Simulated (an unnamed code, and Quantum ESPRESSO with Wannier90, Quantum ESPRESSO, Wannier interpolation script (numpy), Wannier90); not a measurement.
**WC: Hall conductivities by two programs**

The same cell of WC goes through two programs. Which numbers are robust?

Main program and level: unnamed code, and Quantum ESPRESSO with Wannier90; PBE, plane waves, spinors with spin–orbit coupling; Wannier interpolation.

## (1) Set-up

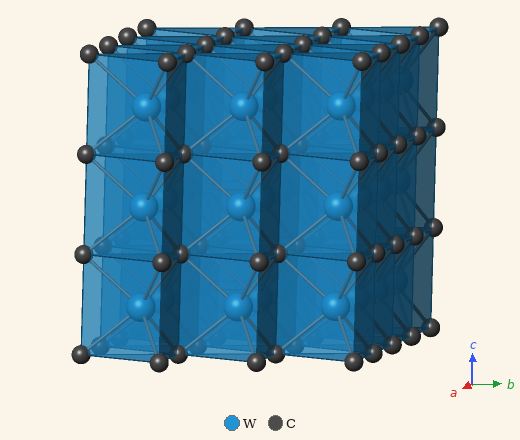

The starting structure, seen slightly off an axis (tungsten blue, carbon dark grey). 3×2×2 cells are drawn. Some periodic images of atoms are drawn too.

The cell is taken from the Crystallography Open Database. 

## (2) Self-consistent run, the unnamed code

Without spin–orbit coupling the spin Hall conductivity of a non-magnetic crystal vanishes, so the run uses two-component states. It also sets the energy scale for the windows of the Wannier step. A path through the zone is solved too, as a test for the model.

Contents of input.yaml:

```yaml
crystal:
  lattice:
    - [2.9065, 0.0, 0.0]
    - [-1.45325, 2.5171028361, 0.0]
    - [0.0, 0.0, 2.8366]
  atoms:
    - { symbol: W, position: [0.0, 0.0, 0.0] }
    - { symbol: C, position: [0.6666666667, 0.3333333333, 0.5] }
kpoints:
  mp_grid: { grid: [8, 8, 7] }
  band_path:
    path:
      - [0.0, 0.0, 0.0]
      - [0.5, 0.0, 0.0]
      - [0.3333333333, 0.3333333333, 0.0]
      - [0.0, 0.0, 0.0]
      - [0.0, 0.0, 0.5]
      - [0.5, 0.0, 0.5]
    npoints: 15
scf:
  occupations: { method: fermi_dirac, width: 0.05 }
  n_extra_bands: 18
  max_iter: 120
hamiltonian:
  xc: pbe
  pseudopotentials: { kind: nc_fr }
magnetization:
  noncollinear: true
  spin_orbit: true
basis:
  ecutwfc: 890.0
output:
  write_bands: true
  eigenvalues: true
checkpoint:
  write: ck
```

The run is started by

```console
dft run input.yaml --threads 2 --pin off --max-ram 6144MiB --backend cpu --events-out ev --progress --plain --runs-dir out
```

Numbers of over 12 decimals in the logs are rounded to 6 here.

The program printed:

```text
Warning: basis.ecutwfc = 890 eV is below the records' recommended 1115.666836 eV, and the density's cutoff is lower with it unless basis.ecutrho_ratio is high enough to keep the records' density cutoff: compare with a run at a higher cutoff
scf.n_extra_bands = 18 over 18 filled bands (N_el = 18.0): the run solves 36 bands
Engine: dft, aarch64-unknown-linux-gnu
Pseudopotentials: kind: nc_fr
[...]
k-point 0: bands = [... 14 lower, 17.3645, 17.3645, 20.5965, 20.5965, 23.6230, 23.6230, 24.0149, 24.0149, ... 14 higher]
  k-point 1: bands = [... 14 lower, 17.5791, 17.5791, 20.6538, 20.6538, 22.3764, 22.4223, 22.4223, 22.8478, ... 14 higher]
  k-point 2: bands = [... 14 lower, 18.0893, 18.0893, 20.5764, 20.8348, 20.8348, 21.1323, 22.0047, 22.0047, ... 14 higher]
  k-point 39: bands = [... 14 lower, 18.2742, 18.5127, 19.8210, 20.0280, 24.8905, 24.9577, 26.8245, 26.9013, ... 14 higher]
[key lines of the parts left out:]
SCF converged after 7 iterations
Magnetization: |M| = 0.0000 μB,  M = (+0.0000, +0.0000, +0.0000) μB
Free energy (F): -2232.231863 eV
Fermi energy:    20.666259 eV
```

The job ended after 21 s (2 threads of Arm Neoverse V1, shared host; peak memory 0.39 GiB; 42 s of CPU time).

This step gave:

| Quantity | Value |
| --- | --- |
| Fermi energy | 20.67 eV |

The run, held to time reversal, converged; its Fermi energy lies at 20.67 eV on this program's zero.

The cutoff lies under the one recommended for these potentials, to save time; total energies need not be converged at it.

## (3) Overlaps and projections

Hall sums need up to millions of k-points, far too many to solve directly. Wannier functions carry the Hamiltonian from a coarse mesh to any point. States in the frozen window are kept exactly on the mesh, and the wide outer window gives the s and p orbitals states to project on.

Trial orbitals: W 6s, W 6p, W 5d, C 2s and C 2p (26 spinor functions). The windows are counted from the Fermi energy of the run before: outer to 48.0 eV above it, frozen to 3.0 eV.

input.yaml, the sections that differ from step 2:

```yaml
kpoints:
  mp_grid: { grid: [8, 8, 7] }
checkpoint:
  read: ck
  post_process_only: true
output:
  wannier:
    kmesh: [5, 5, 5]
    projections:
      - { species: W, l: s, shell: 6 }
      - { species: W, l: p, shell: 6 }
      - { species: W, l: d, shell: 5 }
      - { species: C, l: s, shell: 2 }
      - { species: C, l: p, shell: 2 }
    seedname: w
    disentanglement: { window: [5.95, 68.67], frozen_window: [5.95, 23.67] }
# crystal, scf, hamiltonian, magnetization, basis: as in step 2
```

The program printed:

```text
[...]
W: the file doesn't list 6p, so it is added from the neutral free atom
[...]
Crystal: 2 atoms, lattice volume = 20.752 Å³
Basis set: ecut = 890 eV, 1219 PW (Γ)
Bands: 36, of which v1, the nominal top of the filled ones, is band 18 counted from 1 (17 counted from 0)
Symmetry: 12 space group operations + 12 with time reversal
[...]
k-points: 40 of 448 (time reversal used)
[...]
--- Band table (eV; the first three rows and the last of 40) ---
  k-point 0: bands = [... 14 lower, 17.3645, 17.3645, 20.5965, 20.5965, 23.6230, 23.6230, 24.0149, 24.0149, ... 14 higher]
  k-point 1: bands = [... 14 lower, 17.5791, 17.5791, 20.6538, 20.6538, 22.3764, 22.4223, 22.4223, 22.8478, ... 14 higher]
  k-point 2: bands = [... 14 lower, 18.0893, 18.0893, 20.5764, 20.8348, 20.8348, 21.1323, 22.0047, 22.0047, ... 14 higher]
  k-point 39: bands = [... 14 lower, 18.2742, 18.5127, 19.8210, 20.0280, 24.8905, 24.9577, 26.8245, 26.9013, ... 14 higher]
[key lines of the parts left out:]
Magnetization: |M| = 0.0000 μB,  M = (+0.0000, +0.0000, +0.0000) μB
Free energy (F): -2232.231863 eV
Fermi energy:    20.666259 eV
```

The job ended after 46 s (2 threads; peak memory 0.84 GiB; 89 s of CPU time).

The run warns that some states missed the solver's threshold; the test on the path below shows whether that reached the model.

The run wrote the overlaps, projections and energies for the next step.

## (4) Interpolation on dense meshes

The spin Berry curvature peaks sharply where spin–orbit coupling splits states near the Fermi energy, so the sum is repeated on finer meshes, and a temperature smooths the occupation step.

A script picks the subspace from the projections, lowers the spread by a short descent, and takes spin and orbital operators from the orthonormalised projections. Pairs of states closer than 0.02 eV are damped in the spin and orbital sums (the key broadening serves the optics alone). Meshes are rounded to multiples of the Wannier mesh, and the results are averaged over the point group, which imposes its zeros and equalities. The tops of the windows are set anew from the energies on the Wannier mesh. The key l_leaves_out drops the listed p shells from the orbital operator. 

Contents of berry.in:

```
seed = w
model = projections
fermi_energy = 20.66626
temperature = 100
threads = 2
electrons = 10
meshes = 30 30 30  65 65 65  95 95 95
reduce_mesh = true
outer_window = 5.95 67.82
frozen_window = 5.95 23.67
subspace_iterations = 15
spread_steps = 150
start = atomic
l_leaves_out = 2  # p shells of the metals
broadening = 0.2
plane = -0.5 -0.0 -0.5  1 0 0  0 0 1
plane_points = 61
node_window = 0.2
node_mesh = 14
bands_file = bands.tsv
path = 0 0 0  0.5 0 0  0.33333333 0.33333333 0  0 0 0  0 0 0.5  0.5 0 0.5
check_window = 1.5
```

The run is started by

```console
python berry.py berry.in
```

The program printed:

```text
Wannier interpolation of Berry-phase quantities

 bands 66, functions 26, k-points 125 (5 5 5), neighbours 8
 states in the outer window: 50 to 57; frozen: 10 to 14
 subspace: Omega_I = 18.2200 A^2 after 15 iterations; least singular value of the projections 5.19e-02; spread descent 150 steps; share on the trial orbitals 0.9861
 total spread 23.2210 A^2
   n      centre (A)                     spread (A^2)
   1    0.2971   -0.5080    0.2829     1.0965
   2   -0.3271   -0.4809    0.3070     1.0947
   3    0.3247   -0.2985   -0.4862     1.0672
   4   -0.3806   -0.3014   -0.4905     1.0596
   5   -0.5452   -0.2771    0.4344     1.0476
   6    0.4998   -0.2517    0.4345     1.0502
[...]
sums are averaged over 24 operations of the point group (12 with time reversal)
 Fermi level of the model for 10 electrons at 100 K: 20.5949 eV (-71 meV from the typed one)

 bands on the path within 1.5 eV of the Fermi level: miss against the run's own, r.m.s. 23.5 meV, largest 138 meV (386 levels)
 model ready after 24 s

 anomalous Hall conductivity at the Fermi level (S/cm)
   mesh            T = 0: yz          zx          xy    |  T: yz          zx          xy       seconds   points summed
   30   30   30          0.0         0.0         0.0  |         0.0         0.0         0.0      18.2     27000
   65   65   65          0.0         0.0         0.0  |         0.0         0.0         0.0      12.5     18375
   95   95   95          0.0         0.0         0.0  |         0.0         0.0         0.0      33.3     50000
 mesh 30 30 30: spin Hall z:xy x:yz y:zx    -132.4    -186.1      56.1; orbital    2935.1    1958.5    1913.7; Nernst   0.000   0.000   0.000
 mesh 65 65 65: spin Hall z:xy x:yz y:zx     -80.9    -113.3      61.9; orbital    2933.4    1952.9    1919.7; Nernst   0.000   0.000   0.000
 mesh 95 95 95: spin Hall z:xy x:yz y:zx     -96.5    -130.2      67.9; orbital    2929.0    1951.5    1916.2; Nernst   0.000   0.000   0.000
 largest part removed by the averaging on the shifted mesh 30 30 30 (noise of model and mesh): ahc 8, shc 43, ohc 12

 at the Fermi level, T = 100 K: states below 10.000, density of states 0.280 /eV a cell
[...]
plasma energies xx yy zz (eV):    3.024    3.024    2.959
[...]
spin Hall conductivity ((hbar/e) S/cm); rows current, columns field
   x         0.0        0.0        0.0
             0.0        0.0     -130.2
             0.0      -67.9        0.0
   y         0.0        0.0      130.2
             0.0        0.0        0.0
            67.9        0.0        0.0
   z         0.0      -96.5        0.0
            96.5        0.0        0.0
             0.0        0.0        0.0
 orbital (atom-centred) Hall conductivity ((hbar/e) S/cm); rows current, columns field
   x         0.0        0.0        0.0
             0.0        0.0     1951.5
             0.0    -1916.2        0.0
   y         0.0        0.0    -1951.5
             0.0        0.0        0.0
          1916.2        0.0        0.0
   z         0.0     2929.0        0.0
         -2929.0        0.0        0.0
             0.0        0.0        0.0
[...]
curvature map on 61 x 61 points: largest |Omega| x y z (A^2)       15.6       19.0       47.0

 touching points of neighbouring bands within 0.2 eV: 6 found (1 s; the search isn't exhaustive)
    k (fractional)              lower band  E-EF (eV)  Chern number
   0.0166   0.0064  -0.0007        9      -0.039 line or unresolved
  -0.0013   0.0025  -0.3692       10      -0.187 line or unresolved
   0.0129  -0.0283   0.3292       10      -0.047 line or unresolved
   0.4383  -0.4479   0.4998        9      -0.009 line or unresolved
  -0.3337  -0.3334  -0.0532        9      -0.006       -1
   0.3336   0.3334  -0.0505        9       0.031       +1

 done after 93 s
```

Run time: 94 s. Hardware: 2 threads; peak memory 0.38 GiB; 2.7 min of CPU time.

Counting electrons on the dense mesh moves the Fermi energy by -71 meV from the typed one; the mesh and smearing of the self-consistent run and the miss of the model all enter. All sums of the script use the moved value.

The model follows the run's bands within 1.5 eV of the Fermi energy to 24 meV r.m.s. and 138 meV at worst, inside the 50 and 400 meV that were set as limits.

On the meshes from coarse to fine the spin Hall component z:xy at 100 K reads -132, -81 and -96 (hbar/e) S/cm. The last step changes it by about 16 %, so the sum is not converged.

T = 100 K, mesh [95, 95, 95]. Spin Hall conductivity against shift of the Fermi energy, zero at the neutral filling; values in (hbar/e) S/cm:

```csv
shift of the Fermi energy (eV),z:xy,x:yz,y:zx
-1.4,-245,58.2,-51.7
-1.2,-260,-106,161
-1.0,-406,-181,147
-0.8,-677,-236,130
-0.6,-660,-369,123
-0.4,-674,-312,31.2
-0.2,-350,-195,146
0.0,-96.5,-130,67.9
0.2,30.2,-120,-74.7
0.4,143,-85.1,-158
0.6,176,-102,-56.5
0.8,104,0,17.8
1.0,76.6,89,100
1.2,144,142,185
1.4,180,203,150
```

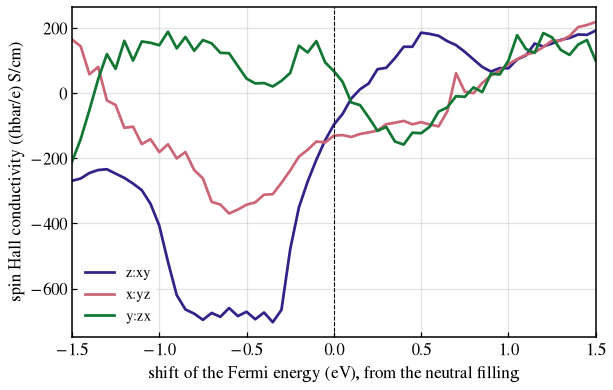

Spin Hall conductivity against shift of the Fermi energy.

## (5) SCF on spinors, Quantum ESPRESSO

The second program starts from the same cell.

Contents of scf.in:

```
&control
  calculation = 'scf', prefix = 'w', outdir = './tmp', pseudo_dir = './pseudo'
/
&system
  ibrav = 0, nat = 2, ntyp = 2
  ecutwfc = 70
  occupations = 'smearing', smearing = 'fd', degauss = 0.003675
  nbnd = 37
  noncolin = .true., lspinorb = .true.
/
&electrons
  conv_thr = 1e-09, mixing_beta = 0.2, mixing_mode = 'local-TF', electron_maxstep = 100
/
CELL_PARAMETERS angstrom
 2.90650000 0.00000000 0.00000000
 -1.45325000 2.51710284 0.00000000
 0.00000000 0.00000000 2.83660000
ATOMIC_SPECIES
 W 1.0 W.upf
 C 1.0 C.upf
ATOMIC_POSITIONS crystal
 W 0.00000000 0.00000000 0.00000000
 C 0.66666667 0.33333333 0.50000000
K_POINTS automatic
 8 8 7 0 0 0
```

The run is started by

```console
OMP_NUM_THREADS=1 mpirun -n 2 pw.x -nk 2 -in scf.in > scf.out
```

The program printed:

```text
[excerpt: banner, timings and solver notes left out]
Program PWSCF v.7.5 starts
     bravais-lattice index     =            0
     lattice parameter (alat)  =       5.4925  a.u.
     unit-cell volume          =     140.0445 (a.u.)^3
     number of atoms/cell      =            2
     number of atomic types    =            2
     number of electrons       =        18.00
     number of Kohn-Sham states=           37
[...]
Called by electrons:
     Called by c_bands:
     Called by *egterg:
     Called by h_psi:
     General routines
     Parallel routines
=------------------------------------------------------------------------------=
   JOB DONE.
=------------------------------------------------------------------------------=
=------------------------------------------------------------------------------=
   JOB DONE.
=------------------------------------------------------------------------------=
[key lines of the parts left out:]
!    total energy              =    -164.06662933 Ry
the Fermi energy is    20.6655 ev
convergence has been achieved in  10 iterations
```

Read from the output:

| Property | Result |
| --- | --- |
| Fermi energy | 20.67 eV |

The run, held to time reversal, converged; its Fermi energy lies at 20.67 eV on this program's zero.

## (6) Non-self-consistent run

This interface needs every point of a uniform mesh, without symmetry, and many empty states for the outer window.

Contents of nscf.in:

```
&control
  calculation = 'nscf', prefix = 'w', outdir = './tmp', pseudo_dir = './pseudo', verbosity = 'low'
/
&system
  ibrav = 0, nat = 2, ntyp = 2
  ecutwfc = 70
  occupations = 'smearing', smearing = 'fd', degauss = 0.003675
  nbnd = 62
  noncolin = .true., lspinorb = .true.
  nosym = .true., noinv = .true.
/
&electrons
  conv_thr = 1e-09, mixing_beta = 0.2, mixing_mode = 'local-TF', electron_maxstep = 100, diago_full_acc = .true.
/
CELL_PARAMETERS angstrom
 2.90650000 0.00000000 0.00000000
 -1.45325000 2.51710284 0.00000000
 0.00000000 0.00000000 2.83660000
ATOMIC_SPECIES
 W 1.0 W.upf
 C 1.0 C.upf
ATOMIC_POSITIONS crystal
 W 0.00000000 0.00000000 0.00000000
 C 0.66666667 0.33333333 0.50000000
K_POINTS crystal
125
 0.0000000000 0.0000000000 0.0000000000 0.00800000
 0.0000000000 0.0000000000 0.2000000000 0.00800000
 0.0000000000 0.0000000000 0.4000000000 0.00800000
 ... (the rest of the uniform mesh)
```

The run is started by

```console
OMP_NUM_THREADS=1 mpirun -n 2 pw.x -nk 2 -in nscf.in > nscf.out
```

The program printed:

```text
[excerpt: banner, timings and solver notes left out]
[banner, memory and clock lines left out]
     bravais-lattice index     =            0
     lattice parameter (alat)  =       5.4925  a.u.
     unit-cell volume          =     140.0445 (a.u.)^3
     number of atoms/cell      =            2
     number of atomic types    =            2
     number of electrons       =        18.00
     number of Kohn-Sham states=           62
     kinetic-energy cutoff     =      70.0000  Ry
     charge density cutoff     =     280.0000  Ry
[...]
Dense  grid:    11087 G-vectors     FFT dimensions: (  30,  30,  30)
     The potential is recalculated from file :
     ./tmp/w.save/charge-density
     Starting wfcs are   28 randomized atomic wfcs +   34 random wfcs
     Band Structure Calculation
     End of band structure calculation
     Number of k-points >= 100: set verbosity='high' to print the bands.
     the Fermi energy is    20.8016 ev
     (compare with:    20.6655 eV, computed in scf)
     XML data file, pseudopotentials, collected wavefunctions
```

## (7) Overlaps, projections and spin matrices

Overlaps between neighbouring points give spreads and the position operator; the spin matrices serve the spin current.

Contents of pw2wan.in:

```
&inputpp
  outdir = './tmp', prefix = 'w', seedname = 'w'
  write_mmn = .true., write_amn = .true., write_spn = .true., spn_formatted = .true.
/
```

The run is started by

```console
OMP_NUM_THREADS=1 mpirun -n 2 pw2wannier90.x -in pw2wan.in > pw2wannier90.out
```

The program printed:

```text
[excerpt: banner, timings and solver notes left out]
[banner, memory and clock lines left out]
     Reading nscf_save data
     ./tmp/w.save/
     IMPORTANT: XC functional enforced from input :
     Exchange-correlation= PBE
                           (   1   4   3   4   0   0   0)
     Any further DFT definition will be discarded
     Please, verify this is what you really want
     Reading collected, re-writing distributed wavefunctions
      Spin CASE ( non-collinear )
  Wannier mode is: standalone
  -----------------
  *** Reading nnkp
  -----------------
[...]
0.000000    0.000000    0.000000  1  1  1    1.000000
[... cut ...]
  *** Compute  A projections
  Number of local k points =      125
  AMN calculated
  ---------------
  *** Compute  M
  ---------------
  Number of local k points =      125
  MMN calculated
  ------------------
  *** Compute  Spin
  ------------------
  Number of local k points =      125
  SPIN calculated
  *** Orbital terms are not computed
  *** SHC terms are not computed
  ----------------
  *** Write bands
  ----------------
  *** Plot info is not printed
  *** Parity info is not printed
  ------------
  *** Stop pp
  ------------
     Internal routines:
     Internal routines:
```

## (8) Subspace and localisation

Wannier90 first disentangles the subspace, then fixes the gauge.

Contents of w.win:

```
num_wann = 26
num_bands = 54
exclude_bands = 1-8
dis_win_max = 64.59
dis_froz_max = 23.67
dis_num_iter = 200
dis_conv_tol = 1e-7
dis_mix_ratio = 0.8
num_iter = 200
conv_tol = 1e-6
conv_window = 4
num_print_cycles = 50
guiding_centres = true
spinors = true
spn_formatted = true
write_u_matrices = true
begin projections
f=0.000000,0.000000,0.000000:s;p;d
f=0.666667,0.333333,0.500000:s;p
end projections
begin unit_cell_cart
ang
 2.90650000 0.00000000 0.00000000
 -1.45325000 2.51710284 0.00000000
 0.00000000 0.00000000 2.83660000
end unit_cell_cart
begin atoms_frac
W 0.00000000 0.00000000 0.00000000
C 0.66666667 0.33333333 0.50000000
end atoms_frac
mp_grid = 5 5 5
begin kpoints
 0.0000000000 0.0000000000 0.0000000000
 0.0000000000 0.0000000000 0.2000000000
 0.0000000000 0.0000000000 0.4000000000
 ... (the rest of the uniform mesh)
end kpoints
```

The run is started by

```console
OMP_NUM_THREADS=1 mpirun -n 2 wannier90.x w > wannier90.out
```

The program printed:

```text
[excerpt: banners, tables of k-points and intermediate centres left out]
                                    SYSTEM
                                    ------
                              Lattice Vectors (Ang)
                    a_1     2.906500   0.000000   0.000000
                    a_2    -1.453250   2.517103   0.000000
                    a_3     0.000000   0.000000   2.836600
                   Unit Cell Volume:      20.75245  (Ang^3)
                        Reciprocal-Space Vectors (Ang^-1)
                    b_1     2.161770   1.248099  -0.000000
[...]
 All done: wannier90 exiting
```

Numbers from this step:

```yaml
gauge_invariant_spread: 18.57 Å²
diagonal_spread: 0.01091 Å²
off_diagonal_spread: 4.636 Å²
total_spread: 23.22 Å²
```

Interpolated by postw90 (geninterp) along a path through the zone, the model misses the run's bands near the Fermi energy by 16 meV r.m.s. (84 meV at most).

(Part 1 of 2 ends here.)

[Logs and program files are shortened in this print: banners, set-up blocks, solver, clock and traceback lines can be left out without a mark of their own.]

[Logs are printed without paths, hosts, clocks, repeated set-up lines and the standing remarks that a program may print on its own settings, such as how far it seeks lower states.]

[Hosts, paths, dates, database ids (printed as entryN), source tags and the programs' standing remarks are cut or masked in the printed files.]

[Where a cell is said to come from a database of computed structures, the database is the Materials Project.]

[Lattice constants of own cells that a recipe calls measured were typed without a cited source.]
